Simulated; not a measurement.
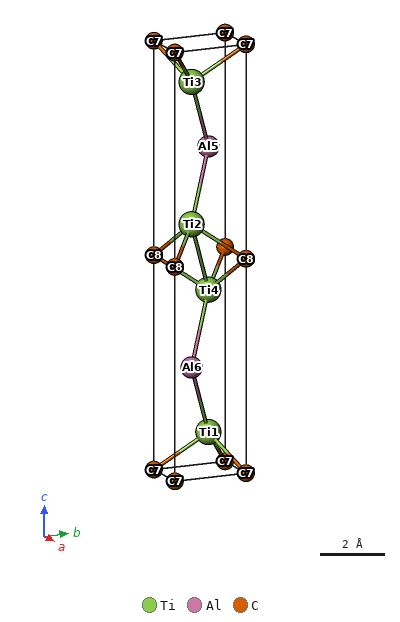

Figure 1. The input geometry (ball-and-stick view of the cell of the calculation, seen slightly off an axis; atoms are numbered from 1 in the order of the input).

Single-point calculation, with input and output: Ti2AlC

Ti2AlC (P6₃/mmc, 8 atoms in the cell), computed with DFT PBE, scalar-relativistic, plane waves, PAW, no spin polarisation.

The structure derives from a Materials Project entry. Figures and captions count atoms from 1; the log counts them from 0 in places.

**The program's output**
```
Engine: dft, aarch64-unknown-linux-gnu
Pseudopotentials: kind: paw
Pseudopotential: Ti, paw, valence charge 12, recommended cutoff 420 eV (normal), Ti.paw
Pseudopotential: Al, paw, valence charge 3, recommended cutoff 420 eV (normal), Al.paw
Pseudopotential: C, paw, valence charge 4, recommended cutoff 420 eV (normal), C.paw
Functional definition: PBE
  parameter kappa = 0.804
  parameter beta = 0.06672455060314922
  exchange = pbe_x(kappa = kappa, mu = beta*pi^2/3)
  correlation = pbe_c(beta = beta)
Crystal: 8 atoms, lattice volume = 110.796 Å³
Basis set: ecut = 420 eV, 2157 PW (Γ), exchange–correlation on 48×48×192 points (8 copies of the dense FFT grid, shifted against one another)
Bands: 39, of which v1, the nominal top of the filled ones, is band 31 counted from 1 (30 counted from 0)
Symmetry: 24 space group operations
Space group: P63/mmc (ITA 194), of the structure as read, at distance tolerance 4.8e-5 Å
k-points: 14 of 72
Non-local potential: Ti, projectors of the file, l = 0: 3, l = 1: 2, l = 2: 3, l = 3: 1
Non-local potential: Al, projectors of the file, l = 0: 2, l = 1: 2, l = 2: 1
Non-local potential: C, projectors of the file, l = 0: 2, l = 1: 2, l = 2: 1
PAW form: soft (Blöchl's): semilocal exchange-correlation on the pseudo side does not see the compensation charge
PAW one-centre angular grid: Ti, 590 points (default); XC on 64 Gauss nodes
PAW one-centre angular grid: Al, 110 points (default); XC on 64 Gauss nodes
PAW one-centre angular grid: C, 110 points (default); XC on 64 Gauss nodes
Initial density: superposition of atomic densities (neutral atoms: chi_scale 0, normalization atom), corrected by the library's trained network
Initial wavefunctions: pseudopotential atomic-orbital guess
Functional: x = pbe(κ = 0.804, μ = 0.2195149727645171), c = pbe(β = 0.06672455060314922)
SCF iter   1: F=—  HF=-11581.355291 eV  |F-HF|=—  |Δ(HF+E_count)|=         —  Δρ=4.61e-3  dr2=5.36e-2  ethr=1.77e-3  ⟨swp⟩=5.8  Hψ=2244  notcnv=0
preconditioner: auto → Resta (q_TF=auto, 2.477 Å⁻¹)  ε∞=13.6  [insulator: Δε(μ)=0.293 eV  Ē_g=5.436 eV  σ=0.100 eV  W_gap=0.57  n_scr=28 (ndim 8)  ℏωp=19.3 eV  f_vac=0.000  D(μ)=2.90/eV (n_scr^D=8)  ε∞_Penn≈13.6]
SCF iter   2: F=—  HF=-11581.346738 eV  |F-HF|=—  |Δ(HF+E_count)|=   8.55e-3  Δρ=1.57e-3  dr2=1.03e-2  ethr=8.64e-5  ⟨swp⟩=2.0  Hψ=726  notcnv=0
SCF iter   3: F=—  HF=-11581.345187 eV  |F-HF|=—  |Δ(HF+E_count)|=   1.55e-3  Δρ=6.43e-4  dr2=1.24e-3  ethr=1.67e-5  ⟨swp⟩=1.7  Hψ=590  notcnv=0
automatic band count: iteration 3 solves 38 bands in place of 39: the levels show a gap, and the empty bands left out lie too high to hold charge; the band table lists the bands solved (type scf.n_extra_bands for more)
SCF iter   4: F=—  HF=-11581.344983 eV  |F-HF|=—  |Δ(HF+E_count)|=   2.05e-4  Δρ=1.57e-4  dr2=3.15e-5  ethr=2.01e-6  ⟨swp⟩=2.1  Hψ=679  notcnv=0
SCF iter   5: F=—  HF=-11581.344929 eV  |F-HF|=—  |Δ(HF+E_count)|=   5.38e-5  Δρ=3.42e-5  dr2=1.36e-6  ethr=5.09e-8  ⟨swp⟩=2.0  Hψ=699  notcnv=0
SCF iter   6: F=—  HF=-11581.344929 eV  |F-HF|=—  |Δ(HF+E_count)|=   8.29e-8  Δρ=1.11e-5  dr2=1.42e-7  ethr=1.61e-10  ⟨swp⟩=7.9  Hψ=2061  notcnv=0
SCF iter   7: F=-11581.344929 eV  HF=-11581.344929 eV  |F-HF|=6.00e-9  |Δ(HF+E_count)|=   2.19e-8  Δρ=2.36e-6  dr2=7.72e-9  ethr=1.61e-10  ⟨swp⟩=4.1  Hψ=1638  notcnv=0
SCF 1 converged in 7 iterations: F = -11581.344929 eV  dr2 = 7.72e-9
  greatest PAW one-centre occupation: 0.999 electrons in one spin orbital (limit 2), on the Ti atom at site 3 (counted from 0), in its partial waves of l = 0
```

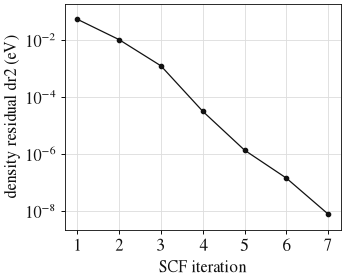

Figure 2. Convergence of the self-consistent field: density residual dr2 against the SCF iteration. The residual falls at every step.

```
SCF converged after 7 iterations
Free energy (F): -11581.344929 eV
Harris-Foulkes:  -11581.344929 eV  (|F-HF|=6.00e-9)
Internal energy: -11581.329819 eV  (E = F + TS)
E sigma→0 (E₀):  -11581.337374 eV
Entropy (-TS):   -0.015110 eV (-1.889 meV/atom)
Fermi energy:    11.633918 eV
--- Per-component energies (eV) ---
  E_band       = -633.472395
  E_kinetic    = 1316.747215
  E_local      = -5510.742806  (includes V_loc(G=0)·N_el)
  E_nonlocal   = 100.429611
  E_hartree    = 2415.451229
  E_xc         = -569.981514
  E_vxc        = -670.997891  (∫ρ·V_xc dr)
  E_paw        = -5320.752203  (= ΣΔE_a)
  E_vpaw       = -699.806016  (= ΣTr[D̂ρ^β])
  E_aug_tail   = 0.000555  (compensation charges beyond the density's cutoff)
  E_ewald      = -4012.481905
  E_smearing   = -0.015110  (= −TS)
  E_closure    = -0.000000  (closes the sum)
  Σ components = -11581.344929   (vs F -11581.344929, Δ=0.00e0)
--- Forces (eV/Å), atoms counted from 1 ---
  atom   1  Ti    -0.00000000     0.00000000    -0.08551862
  atom   2  Ti     0.00000000    -0.00000000    -0.08551862
  atom   3  Ti     0.00000000    -0.00000000     0.08551862
  atom   4  Ti    -0.00000000     0.00000000     0.08551862
  atom   5  Al    -0.00000000     0.00000000     0.00000000
  atom   6  Al     0.00000000    -0.00000000     0.00000000
  atom   7  C     -0.00000000     0.00000000    -0.00000000
  atom   8  C      0.00000000    -0.00000000     0.00000000
  max |Σ_I F_I| component: 7.52e-17 eV/Å
--- Stress (GPa, compression-positive) ---
        1.014799      -0.000000       0.000000
        0.000000       1.014799       0.000000
        0.000000       0.000000       1.190546
  P = ⅓ Tr σ = 1.0734 GPa (10.734 kbar)
--- Band table (eV; the first three rows and the last of 14) ---
  k-point 0: bands = ["-45.0144", "-45.0143", "-44.9440", "-44.9440", "-21.5326", "-21.5302", "-21.1501", "-21.1476", "-21.0758", "-21.0758", "-21.0757", "-21.0757", "-21.0273", "-21.0273", "-21.0273", "-21.0273", "0.3005", "0.3766", "3.6717", "4.1516", "6.1837", "7.1280", "9.2367", "9.2367", "9.2400", "9.2400", "9.2897", "10.2362", "11.8927", "12.2213", "12.4349", "12.4349", "12.4543", "12.4543", "13.3272", "13.3272", "13.3742", "13.3742"]
  k-point 1: bands = ["-45.0143", "-45.0143", "-44.9440", "-44.9440", "-21.5314", "-21.5314", "-21.1488", "-21.1488", "-21.0758", "-21.0758", "-21.0758", "-21.0758", "-21.0273", "-21.0273", "-21.0273", "-21.0273", "0.3376", "0.3376", "3.8864", "3.8864", "6.6402", "6.6402", "9.2383", "9.2383", "9.2383", "9.2383", "9.7779", "9.7779", "12.0839", "12.0839", "12.4445", "12.4445", "12.4445", "12.4445", "13.3501", "13.3501", "13.3501", "13.3501"]
  k-point 2: bands = ["-44.9982", "-44.9982", "-44.9362", "-44.9361", "-21.5070", "-21.5051", "-21.2117", "-21.2104", "-21.1194", "-21.1184", "-21.1077", "-21.1076", "-21.1006", "-21.1002", "-21.0372", "-21.0372", "0.6651", "0.7163", "4.2405", "4.5765", "6.7851", "7.6062", "8.1953", "8.6273", "9.2872", "9.2908", "9.9164", "10.3136", "11.6681", "11.7407", "11.9094", "12.4388", "12.5488", "12.7345", "12.7794", "13.1285", "13.3192", "13.3760"]
  k-point 13: bands = ["-44.9250", "-44.9250", "-44.9249", "-44.9249", "-21.3983", "-21.3983", "-21.3978", "-21.3978", "-21.3960", "-21.3960", "-21.2388", "-21.2388", "-21.1598", "-21.1598", "-21.1592", "-21.1592", "1.9148", "1.9148", "7.6947", "7.6947", "7.7437", "7.7437", "8.7966", "8.7966", "9.3087", "9.3087", "10.0053", "10.0053", "10.3542", "10.3542", "10.8308", "10.8308", "11.8944", "11.8944", "13.3259", "13.3259", "13.9607", "13.9607"]
```

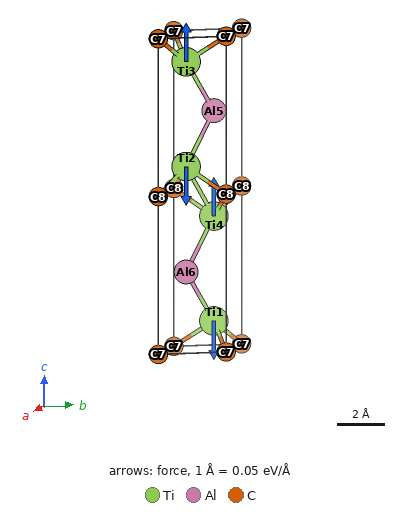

Figure 3. Forces on the atoms as blue arrows (ball-and-stick view of the cell of the calculation, seen slightly off an axis; atoms are numbered from 1 in the order of the input). The largest act on all 4 Ti atoms (0.09 eV/Å). The geometry is not a stationary point of this energy.

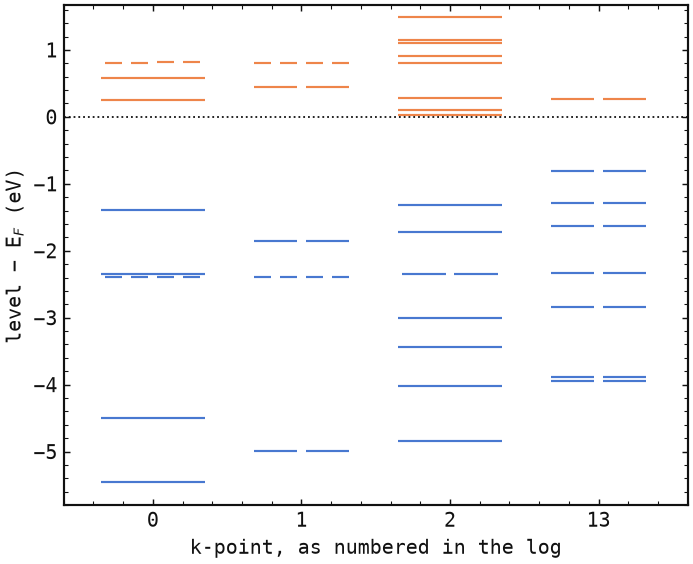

Figure 4. Kohn–Sham levels near the Fermi level (dotted) at the few k-points that the log prints; levels within 0.02 eV of each other stand side by side. The system is metallic on the full mesh.

This output came from the following input.

**The input**
```yaml
crystal:
  lattice:
    - [3.0574483753, 0.0, 0.0]
    - [-1.5287241876, 2.6478279638, 0.0]
    - [0.0, 0.0, 13.68598019]
  atoms:
    - { symbol: Ti, position: [0.33333333, 0.66666667, 0.08401311] }
    - { symbol: Ti, position: [0.66666667, 0.33333333, 0.58401311] }
    - { symbol: Ti, position: [0.66666667, 0.33333333, 0.91598689] }
    - { symbol: Ti, position: [0.33333333, 0.66666667, 0.41598689] }
    - { symbol: Al, position: [0.33333333, 0.66666667, 0.75] }
    - { symbol: Al, position: [0.66666667, 0.33333333, 0.25] }
    - { symbol: C, position: [0.0, 0.0, 0.0] }
    - { symbol: C, position: [0.0, 0.0, 0.5] }
basis:
  ecutwfc: 420
kpoints:
  mp_grid: { grid: [6, 6, 2] }
hamiltonian:
  xc: pbe
scf:
  occupations: { method: gaussian, width: 0.1 }
output:
  forces: true
  stress: true
  eigenvalues: true
```

Command:
```bash
dft run input.yaml --threads 2 --pin off --max-ram 7168MiB --backend cpu --events-out ev --progress --plain --runs-dir out
```

**Summary**

```json
{"quantity": "outcome", "value": "converged"}
{"quantity": "space group (tolerance 0.01 Å)", "value": "P6₃/mmc (194)"}
{"quantity": "electrons treated", "value": "62"}
{"quantity": "free energy", "value": "−11581.3449 eV"}
{"quantity": "Fermi energy", "value": "11.634 eV"}
{"quantity": "gap on the k-point mesh", "value": "none (metallic)"}
{"quantity": "pressure", "value": "1.07 GPa"}
{"quantity": "largest force (length of the vector)", "value": "0.086 eV/Å"}
{"quantity": "hardware", "value": "2 threads of Arm Neoverse V2, 24 GiB of memory available, shared host"}
{"quantity": "wall time", "value": "1.9 s (CPU time 3.7 s)"}
{"quantity": "peak memory", "value": "0.41 GiB"}
```
